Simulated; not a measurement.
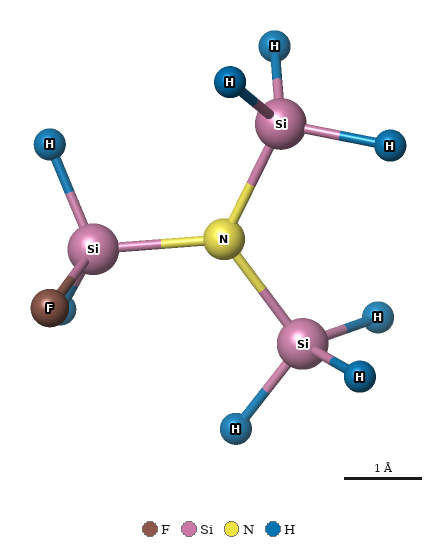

Fig. 1: The input geometry (ball-and-stick view, seen at a tilt).

Run report: Si3NH8F, molecular dynamics (part 1 of 4)

- system: Si3NH8F
- method: RKS PBE/def2-SVP

The geometry comes from this level: PBE0-D4/def2-TZVP.

## Input file
```yaml
crystal:
  periodic: [false, false, false]
  atoms:
    - {symbol: F, position_ang: [1.160964, 2.228660, 1.060160]}
    - {symbol: Si, position_ang: [1.129293, 1.289605, -0.233380]}
    - {symbol: N, position_ang: [0.012139, 0.005252, -0.039687]}
    - {symbol: Si, position_ang: [0.584476, -1.592686, 0.360667]}
    - {symbol: Si, position_ang: [-1.705308, 0.271619, -0.172321]}
    - {symbol: H, position_ang: [0.748557, 2.160618, -1.365886]}
    - {symbol: H, position_ang: [2.482555, 0.705179, -0.385647]}
    - {symbol: H, position_ang: [1.209444, -2.256344, -0.812669]}
    - {symbol: H, position_ang: [1.582147, -1.529280, 1.458543]}
    - {symbol: H, position_ang: [-0.593844, -2.388681, 0.794129]}
    - {symbol: H, position_ang: [-2.384170, 0.050432, 1.129896]}
    - {symbol: H, position_ang: [-1.909010, 1.676922, -0.607521]}
    - {symbol: H, position_ang: [-2.296843, -0.656097, -1.171582]}
basis:
  gaussian: {orbitals: def2-SVP}
hamiltonian: {xc: {name: PBE}}
md: {timestep: 1 fs, n_steps: 50, ensemble: nvt_langevin, temperature: 1500, initial_velocities: maxwell_boltzmann, friction: 0.01, seed: 482}
```

Machine: 4 threads of Arm Neoverse V2, 23 GiB of memory available, shared host.

Run as:
```bash
dft run in.yaml --threads 4 --pin off --events-out ev --progress --plain --max-ram 10444MiB
```

## Log
```
Functional definition: PBE
  name "PBE"
  cite "Perdew, Burke & Ernzerhof, Phys. Rev. Lett. 77, 3865 (1996) doi:10.1103/PhysRevLett.77.3865"
  parent pbe
  parameter kappa = 0.804
  parameter beta = 0.06672455060314922
  exchange = pbe_x(kappa = kappa, mu = beta*pi^2/3)
  correlation = pbe_c(beta = beta)
1372 factors; their error is unknown
mean field evaluation 1: about -27936.4369 eV, gradient 6.6e1 eV
mean field evaluation 2: about -27906.8268 eV, gradient 1.2e2 eV
mean field evaluation 4: about -27944.8337 eV, gradient 1.1e1 eV
mean field evaluation 8: about -27944.9256 eV, gradient 1.5e-1 eV
mean field evaluation 16: about -27944.9256 eV, gradient 1.7e-5 eV
mean field -27944.92562380 eV, -1026.9570749238 hartree, gradient 1.7e-5 eV, S^2 0.000000; 0 other end points of the search recorded, 0 dependent functions left out
the calculation of the forces begins
reference -27944.92566592 eV, -1026.9570764716 hartree; 33, 33 occupied and 89, 89 virtual orbitals, 1372 factors
md step     0: t =     0.00 fs  T =  1384.6 K  F+E_penalty+E_count = -27944.92562380 eV  E_kin = 2.326680 eV  (25 SCF iters)
these checks for a lower state are left out or cut short: starts, cluster_reference, orbital_swaps, neighbouring_geometries, increment
1372 factors; their error is unknown
mean field -27944.81654780 eV, -1026.9530664548 hartree, gradient 2.3e-5 eV, S^2 0.000000; 0 other end points of the search recorded, 0 dependent functions left out
the calculation of the forces begins
reference -27944.81658992 eV, -1026.9530680025 hartree; 33, 33 occupied and 89, 89 virtual orbitals, 1372 factors
md step     1: t =     1.00 fs  T =  1271.7 K  F+E_penalty+E_count = -27944.81654780 eV  E_kin = 2.136986 eV  (29 SCF iters)
[... from here on the SCF iterations and repeated set-up lines of each step are left out, up to the last step ...]
md step     2: t =     2.00 fs  T =  1049.4 K  F+E_penalty+E_count = -27944.50992420 eV  E_kin = 1.763315 eV  (29 SCF iters)
md step     3: t =     3.00 fs  T =   917.9 K  F+E_penalty+E_count = -27944.22154366 eV  E_kin = 1.542479 eV  (29 SCF iters)
md step     4: t =     4.00 fs  T =   809.4 K  F+E_penalty+E_count = -27944.09752539 eV  E_kin = 1.360043 eV  (28 SCF iters)
md step     5: t =     5.00 fs  T =   804.4 K  F+E_penalty+E_count = -27944.07989092 eV  E_kin = 1.351704 eV  (30 SCF iters)
md step     6: t =     6.00 fs  T =   805.1 K  F+E_penalty+E_count = -27944.07539922 eV  E_kin = 1.352825 eV  (30 SCF iters)
md step     7: t =     7.00 fs  T =   770.9 K  F+E_penalty+E_count = -27944.03884647 eV  E_kin = 1.295433 eV  (30 SCF iters)
md step     8: t =     8.00 fs  T =   751.3 K  F+E_penalty+E_count = -27943.97657582 eV  E_kin = 1.262546 eV  (30 SCF iters)
md step     9: t =     9.00 fs  T =   768.6 K  F+E_penalty+E_count = -27943.91288822 eV  E_kin = 1.291610 eV  (30 SCF iters)
md step    10: t =    10.00 fs  T =   782.2 K  F+E_penalty+E_count = -27943.84285531 eV  E_kin = 1.314319 eV  (30 SCF iters)
md step    11: t =    11.00 fs  T =   767.4 K  F+E_penalty+E_count = -27943.79775507 eV  E_kin = 1.289497 eV  (29 SCF iters)
md step    12: t =    12.00 fs  T =   737.5 K  F+E_penalty+E_count = -27943.81056813 eV  E_kin = 1.239202 eV  (29 SCF iters)
md step    13: t =    13.00 fs  T =   841.7 K  F+E_penalty+E_count = -27943.92845166 eV  E_kin = 1.414396 eV  (29 SCF iters)
md step    14: t =    14.00 fs  T =   939.1 K  F+E_penalty+E_count = -27944.12659423 eV  E_kin = 1.578064 eV  (29 SCF iters)
md step    15: t =    15.00 fs  T =  1105.7 K  F+E_penalty+E_count = -27944.31375377 eV  E_kin = 1.857982 eV  (29 SCF iters)
md step    16: t =    16.00 fs  T =  1232.0 K  F+E_penalty+E_count = -27944.36039072 eV  E_kin = 2.070301 eV  (29 SCF iters)
md step    17: t =    17.00 fs  T =  1224.1 K  F+E_penalty+E_count = -27944.21847062 eV  E_kin = 2.056990 eV  (28 SCF iters)
md step    18: t =    18.00 fs  T =  1150.0 K  F+E_penalty+E_count = -27943.98377739 eV  E_kin = 1.932385 eV  (30 SCF iters)
md step    19: t =    19.00 fs  T =  1106.7 K  F+E_penalty+E_count = -27943.78375152 eV  E_kin = 1.859741 eV  (31 SCF iters)
md step    20: t =    20.00 fs  T =  1082.7 K  F+E_penalty+E_count = -27943.67209929 eV  E_kin = 1.819384 eV  (31 SCF iters)
md step    21: t =    21.00 fs  T =  1096.5 K  F+E_penalty+E_count = -27943.61553604 eV  E_kin = 1.842546 eV  (31 SCF iters)
md step    22: t =    22.00 fs  T =  1092.6 K  F+E_penalty+E_count = -27943.57133285 eV  E_kin = 1.835982 eV  (31 SCF iters)
md step    23: t =    23.00 fs  T =  1107.4 K  F+E_penalty+E_count = -27943.53401764 eV  E_kin = 1.860882 eV  (31 SCF iters)
md step    24: t =    24.00 fs  T =  1241.1 K  F+E_penalty+E_count = -27943.52262270 eV  E_kin = 2.085463 eV  (31 SCF iters)
md step    25: t =    25.00 fs  T =  1186.7 K  F+E_penalty+E_count = -27943.50304989 eV  E_kin = 1.994057 eV  (31 SCF iters)
md step    26: t =    26.00 fs  T =  1125.7 K  F+E_penalty+E_count = -27943.43217557 eV  E_kin = 1.891685 eV  (31 SCF iters)
md step    27: t =    27.00 fs  T =  1064.4 K  F+E_penalty+E_count = -27943.26604844 eV  E_kin = 1.788600 eV  (31 SCF iters)
md step    28: t =    28.00 fs  T =  1050.8 K  F+E_penalty+E_count = -27943.06358513 eV  E_kin = 1.765796 eV  (30 SCF iters)
md step    29: t =    29.00 fs  T =  1026.4 K  F+E_penalty+E_count = -27943.04442858 eV  E_kin = 1.724685 eV  (30 SCF iters)
md step    30: t =    30.00 fs  T =  1225.5 K  F+E_penalty+E_count = -27943.33901444 eV  E_kin = 2.059251 eV  (31 SCF iters)
md step    31: t =    31.00 fs  T =  1319.9 K  F+E_penalty+E_count = -27943.70976703 eV  E_kin = 2.217866 eV  (31 SCF iters)
md step    32: t =    32.00 fs  T =  1421.7 K  F+E_penalty+E_count = -27943.85206672 eV  E_kin = 2.388998 eV  (31 SCF iters)
md step    33: t =    33.00 fs  T =  1381.1 K  F+E_penalty+E_count = -27943.72794972 eV  E_kin = 2.320856 eV  (29 SCF iters)
md step    34: t =    34.00 fs  T =  1237.2 K  F+E_penalty+E_count = -27943.54087636 eV  E_kin = 2.078983 eV  (30 SCF iters)
md step    35: t =    35.00 fs  T =  1209.1 K  F+E_penalty+E_count = -27943.45619105 eV  E_kin = 2.031679 eV  (29 SCF iters)
md step    36: t =    36.00 fs  T =  1027.8 K  F+E_penalty+E_count = -27943.41589456 eV  E_kin = 1.727117 eV  (29 SCF iters)
md step    37: t =    37.00 fs  T =  1029.3 K  F+E_penalty+E_count = -27943.40751131 eV  E_kin = 1.729615 eV  (30 SCF iters)
md step    38: t =    38.00 fs  T =  1154.7 K  F+E_penalty+E_count = -27943.41780546 eV  E_kin = 1.940258 eV  (31 SCF iters)
md step    39: t =    39.00 fs  T =  1170.3 K  F+E_penalty+E_count = -27943.42261809 eV  E_kin = 1.966547 eV  (30 SCF iters)
md step    40: t =    40.00 fs  T =  1225.7 K  F+E_penalty+E_count = -27943.41754322 eV  E_kin = 2.059606 eV  (31 SCF iters)
md step    41: t =    41.00 fs  T =  1262.4 K  F+E_penalty+E_count = -27943.39452225 eV  E_kin = 2.121340 eV  (31 SCF iters)
md step    42: t =    42.00 fs  T =  1270.0 K  F+E_penalty+E_count = -27943.30359101 eV  E_kin = 2.134031 eV  (30 SCF iters)
md step    43: t =    43.00 fs  T =  1202.8 K  F+E_penalty+E_count = -27943.10529619 eV  E_kin = 2.021112 eV  (30 SCF iters)
md step    44: t =    44.00 fs  T =  1080.8 K  F+E_penalty+E_count = -27942.83198469 eV  E_kin = 1.816174 eV  (30 SCF iters)
md step    45: t =    45.00 fs  T =  1050.4 K  F+E_penalty+E_count = -27942.69175415 eV  E_kin = 1.765112 eV  (30 SCF iters)
md step    46: t =    46.00 fs  T =  1137.1 K  F+E_penalty+E_count = -27942.85690250 eV  E_kin = 1.910787 eV  (29 SCF iters)
md step    47: t =    47.00 fs  T =  1319.9 K  F+E_penalty+E_count = -27943.12369614 eV  E_kin = 2.217985 eV  (31 SCF iters)
md step    48: t =    48.00 fs  T =  1252.2 K  F+E_penalty+E_count = -27943.18794922 eV  E_kin = 2.104166 eV  (31 SCF iters)
md step    49: t =    49.00 fs  T =  1193.9 K  F+E_penalty+E_count = -27943.06836079 eV  E_kin = 2.006266 eV  (31 SCF iters)
these checks for a lower state are left out or cut short: starts, cluster_reference, orbital_swaps, neighbouring_geometries, increment
1372 factors; their error is unknown
mean field -27943.02435464 eV, -1026.8872045709 hartree, gradient 8.8e-6 eV, S^2 0.000000; 0 other end points of the search recorded, 0 dependent functions left out
the calculation of the forces begins
reference -27943.02439663 eV, -1026.8872061140 hartree; 33, 33 occupied and 89, 89 virtual orbitals, 1372 factors
1372 factors; their error is unknown
mean field evaluation 416: about -27943.1376 eV, gradient 3.5e-2 eV
mean field -27943.02435464 eV, -1026.8872045709 hartree, gradient 9.5e-6 eV, S^2 0.000000; 1 other end points of the search recorded, 0 dependent functions left out
the calculation of the forces begins
reference -27943.02439663 eV, -1026.8872061140 hartree; 33, 33 occupied and 89, 89 virtual orbitals, 1372 factors
md step    50: t =    50.00 fs  T =  1242.8 K  F+E_penalty+E_count = -27943.02435464 eV  E_kin = 2.088318 eV  (28 SCF iters)
```

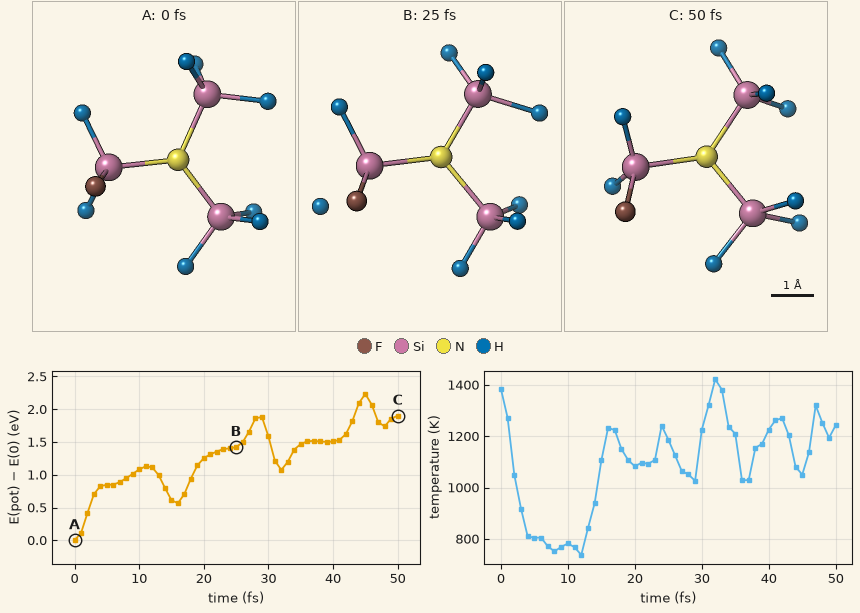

Fig. 2: Frames of the molecular dynamics (ball-and-stick, seen at a tilt) above the curves, on which the letters mark them. The trajectory kept here has 51 frames over 50 fs. The temperature starts at 1385 K, ranges from 737 to 1422 K and averages 1187 K over the second half. The potential energy ends 1.901 eV above its first value. After an unweighted best fit of the last frame on the first, the root-mean-square displacement is 0.67 Å, and H10 has moved furthest (1.21 Å).

```
Total energy: -27943.02439663 eV, -1026.8872061140 hartree
Atom 0 at     0.994098     2.735261     0.671091 Å, force    -0.013475    -1.343258    -1.223110 eV/Å
Atom 1 at     1.344021     1.442016    -0.395152 Å, force    -1.980480    -1.285214     5.006897 eV/Å
Atom 2 at     0.276012    -0.039960    -0.286804 Å, force     0.300110     0.830707     0.564207 eV/Å
Atom 3 at     0.747456    -1.681472     0.289997 Å, force     0.432434     0.348284    -1.683311 eV/Å
Atom 4 at    -1.429289     0.199377     0.166669 Å, force    -0.067897     0.459541     0.759579 eV/Å
Atom 5 at     1.142604     1.817884    -1.643191 Å, force    -0.292341     1.767531    -4.232039 eV/Å
Atom 6 at     2.571950     0.999572     0.149674 Å, force     1.780769    -0.507629     0.132778 eV/Å
Atom 7 at     1.826915    -2.288457    -0.813334 Å, force    -0.406764     0.733577     1.860363 eV/Å
Atom 8 at     0.792067    -1.579084     1.872743 Å, force     0.334021    -0.693384    -1.195501 eV/Å
Atom 9 at    -0.371159    -2.424161    -0.398134 Å, force    -0.335177    -0.373520     0.858849 eV/Å
Atom 10 at    -1.649328    -0.367135     1.609896 Å, force     0.400453     0.907395    -0.247742 eV/Å
Atom 11 at    -1.680664     1.691415    -0.179123 Å, force    -0.134619    -0.704137     0.481622 eV/Å
Atom 12 at    -2.539121    -0.666715    -0.308461 Å, force    -0.017033    -0.139894    -1.082592 eV/Å
Dipole moment:     0.213434    -0.204382    -0.132784 e Å
```

## Trajectory as extended XYZ (Å, eV, eV/Å), 51 frames, from step=0 to step=50
```
13
Properties=species:S:1:pos:R:3:forces:R:3 step=0 time_fs=0.0 energy=-27944.92562 temperature=1384.6
F     1.1610    2.2287    1.0602    0.0256   0.8897   1.2259
Si    1.1293    1.2896   -0.2334    0.3925  -0.1753  -0.9586
N     0.0121    0.0053   -0.0397   -0.0643  -0.0594  -0.0360
Si    0.5845   -1.5927    0.3607    0.1835  -0.4416   0.1027
Si   -1.7053    0.2716   -0.1723   -0.4724   0.0720  -0.0362
H     0.7486    2.1606   -1.3659   -0.0864   0.1928  -0.2932
H     2.4826    0.7052   -0.3856    0.3049  -0.1556  -0.0680
H     1.2094   -2.2563   -0.8127    0.1523  -0.1827  -0.2614
H     1.5821   -1.5293    1.4585    0.2308  -0.0155   0.2589
H    -0.5938   -2.3887    0.7941   -0.2440  -0.1937   0.1052
H    -2.3842    0.0504    1.1299   -0.1882  -0.0397   0.2960
H    -1.9090    1.6769   -0.6075   -0.0668   0.3088  -0.0998
H    -2.2968   -0.6561   -1.1716   -0.1676  -0.1998  -0.2352
13
Properties=species:S:1:pos:R:3:forces:R:3 step=1 time_fs=1.0 energy=-27944.81655 temperature=1271.7
F     1.1587    2.2452    1.0638    0.0423   0.5000   0.7318
Si    1.1273    1.2897   -0.2387    0.8978  -0.4298   0.6014
N     0.0138    0.0172   -0.0542   -0.0091  -0.9250   0.2931
Si    0.5790   -1.5996    0.3570    1.0347  -0.5970  -0.0220
Si   -1.6972    0.2678   -0.1592   -0.9010   0.7546   0.1475
H     0.7676    2.1089   -1.3233   -0.4891   1.1653  -1.5041
H     2.4590    0.6823   -0.4009    0.4979  -0.1817  -0.0228
H     1.2295   -2.3212   -0.8314   -0.1889   0.3049   0.3127
H     1.6020   -1.5700    1.4936   -0.2693   0.0701  -0.3111
H    -0.5742   -2.4237    0.7900   -0.3802  -0.1164   0.1091
H    -2.4306    0.0285    1.1272    0.0715   0.0962   0.1734
H    -1.9114    1.6905   -0.6331   -0.0080  -0.1574   0.1008
H    -2.2938   -0.6640   -1.1153   -0.2985  -0.4838  -0.6099
13
Properties=species:S:1:pos:R:3:forces:R:3 step=2 time_fs=2.0 energy=-27944.50992 temperature=1049.4
F     1.1554    2.2600    1.0674    0.0678   0.1594   0.2922
Si    1.1281    1.2897   -0.2442    1.2028  -0.7145   2.0923
N     0.0142    0.0268   -0.0671    0.0725  -1.6080   0.5746
Si    0.5732   -1.6062    0.3540    1.5264  -0.9065  -0.0418
Si   -1.6906    0.2643   -0.1460   -1.3086   1.2543   0.3772
H     0.7773    2.0681   -1.2943   -0.8560   2.0658  -2.6545
H     2.4324    0.6573   -0.4120    0.7770  -0.2373  -0.0034
H     1.2524   -2.3854   -0.8434   -0.4633   0.7146   0.7122
H     1.6196   -1.6094    1.5236   -0.6375   0.1730  -0.7225
H    -0.5654   -2.4652    0.7895   -0.3199   0.0850   0.0446
H    -2.4787    0.0018    1.1255    0.3480   0.2458   0.0357
H    -1.9116    1.6993   -0.6528    0.0230  -0.4759   0.2567
H    -2.2884   -0.6754   -1.0614   -0.4321  -0.7558  -0.9634
13
Properties=species:S:1:pos:R:3:forces:R:3 step=3 time_fs=3.0 energy=-27944.22154 temperature=917.9
F     1.1516    2.2739    1.0703    0.0993  -0.1259  -0.0783
Si    1.1300    1.2897   -0.2485    1.0993  -0.5502   2.8063
N     0.0133    0.0335   -0.0800    0.1760  -2.1070   0.8221
Si    0.5675   -1.6132    0.3518    1.7460  -1.2219   0.0422
Si   -1.6857    0.2615   -0.1325   -1.7687   1.3576   0.4293
H     0.7761    2.0465   -1.2921   -0.9807   2.4010  -3.0654
H     2.4007    0.6313   -0.4236    1.1483  -0.3319  -0.0018
H     1.2748   -2.4362   -0.8474   -0.6464   0.9932   0.9291
H     1.6341   -1.6404    1.5490   -0.9074   0.2610  -1.0109
H    -0.5638   -2.5121    0.7895   -0.1417   0.3595  -0.0541
H    -2.5257   -0.0305    1.1212    0.5999   0.3964  -0.0528
H    -1.9087    1.6996   -0.6622    0.0149  -0.6178   0.3423
H    -2.2884   -0.6982   -1.0162   -0.4387  -0.8141  -1.1080
13
Properties=species:S:1:pos:R:3:forces:R:3 step=4 time_fs=4.0 energy=-27944.09753 temperature=809.4
F     1.1474    2.2883    1.0734    0.1287  -0.3737  -0.4019
Si    1.1326    1.2900   -0.2506    0.7541   0.2051   2.4858
N     0.0134    0.0394   -0.0922    0.2069  -2.4959   1.0327
Si    0.5628   -1.6205    0.3494    1.7209  -1.4771   0.1924
Si   -1.6820    0.2600   -0.1187   -2.2710   1.0129   0.2419
H     0.7705    2.0471   -1.3199   -0.7656   2.0123  -2.4844
H     2.3750    0.6041   -0.4343    1.4046  -0.3766   0.0079
H     1.2900   -2.4693   -0.8423   -0.7309   1.1387   0.9893
H     1.6430   -1.6623    1.5684   -1.0883   0.3183  -1.1912
H    -0.5721   -2.5604    0.7850    0.1176   0.6796  -0.1614
H    -2.5668   -0.0642    1.1171    0.8140   0.5351  -0.1091
H    -1.9027    1.6922   -0.6629   -0.0274  -0.6136   0.3661
H    -2.2944   -0.7328   -0.9861   -0.2635  -0.5651  -0.9681
13
Properties=species:S:1:pos:R:3:forces:R:3 step=5 time_fs=5.0 energy=-27944.07989 temperature=804.4
F     1.1426    2.3024    1.0754    0.1584  -0.5641  -0.6454
Si    1.1356    1.2918   -0.2512    0.4043   1.0816   1.4875
N     0.0135    0.0435   -0.1034    0.2825  -2.7121   1.1954
Si    0.5599   -1.6274    0.3467    1.5688  -1.6435   0.3303
Si   -1.6789    0.2586   -0.1047   -2.7025   0.4487  -0.0203
H     0.7612    2.0672   -1.3701   -0.3521   1.2115  -1.3112
H     2.3608    0.5726   -0.4447    1.3954  -0.2810   0.0450
H     1.2941   -2.4923   -0.8286   -0.7261   1.2002   0.9385
H     1.6419   -1.6815    1.5815   -1.1736   0.3639  -1.2775
H    -0.5828   -2.6015    0.7732    0.3245   0.9419  -0.2250
H    -2.5990   -0.0953    1.1094    0.9543   0.6369  -0.0892
H    -1.9001    1.6755   -0.6541   -0.0823  -0.4586   0.3236
H    -2.2984   -0.7701   -0.9663   -0.0517  -0.2254  -0.7515
13
Properties=species:S:1:pos:R:3:forces:R:3 step=6 time_fs=6.0 energy=-27944.07540 temperature=805.1
F     1.1374    2.3156    1.0750    0.1800  -0.6898  -0.8097
Si    1.1379    1.2948   -0.2512    0.2412   1.6043   0.3571
N     0.0117    0.0442   -0.1142    0.4935  -2.7251   1.3209
Si    0.5588   -1.6341    0.3439    1.3322  -1.6665   0.4400
Si   -1.6764    0.2567   -0.0901   -3.0206  -0.1452  -0.3140
H     0.7526    2.0934   -1.4366    0.0507   0.4160  -0.1060
H     2.3589    0.5365   -0.4549    1.1088  -0.0264   0.1214
H     1.2870   -2.5000   -0.8099   -0.6261   1.1634   0.7884
H     1.6284   -1.6987    1.5891   -1.1660   0.4000  -1.2836
H    -0.5900   -2.6324    0.7535    0.4306   1.1017  -0.2331
H    -2.6199   -0.1216    1.0953    0.9928   0.6924   0.0480
H    -1.9024    1.6517   -0.6417   -0.1384  -0.1981   0.2398
H    -2.3009   -0.8040   -0.9504    0.1212   0.0733  -0.5692
13
Properties=species:S:1:pos:R:3:forces:R:3 step=7 time_fs=7.0 energy=-27944.03885 temperature=770.9
F     1.1325    2.3284    1.0723    0.1945  -0.7807  -0.9251
Si    1.1399    1.2985   -0.2517    0.2960   1.7263  -0.5866
N     0.0086    0.0431   -0.1252    0.7721  -2.6153   1.4181
Si    0.5586   -1.6400    0.3412    0.9983  -1.5127   0.5346
Si   -1.6750    0.2547   -0.0753   -3.1759  -0.6517  -0.6156
H     0.7421    2.1219   -1.5080    0.3595  -0.1935   0.8548
H     2.3715    0.4990   -0.4630    0.6212   0.3450   0.2182
H     1.2737   -2.4914   -0.7884   -0.4525   1.0150   0.5435
H     1.6052   -1.7086    1.5878   -1.0739   0.4141  -1.1984
H    -0.5981   -2.6470    0.7327    0.4791   1.1660  -0.2142
H    -2.6306   -0.1403    1.0781    0.9414   0.6987   0.2711
H    -1.9078    1.6271   -0.6286   -0.1941   0.0984   0.1405
H    -2.3015   -0.8304   -0.9375    0.2342   0.2903  -0.4409
```

The run behind this (13 atoms in its input) took 66 s (wall time) on 4 threads of Arm Neoverse V2. The machine was shared, so the time is rough. The program was a development build.
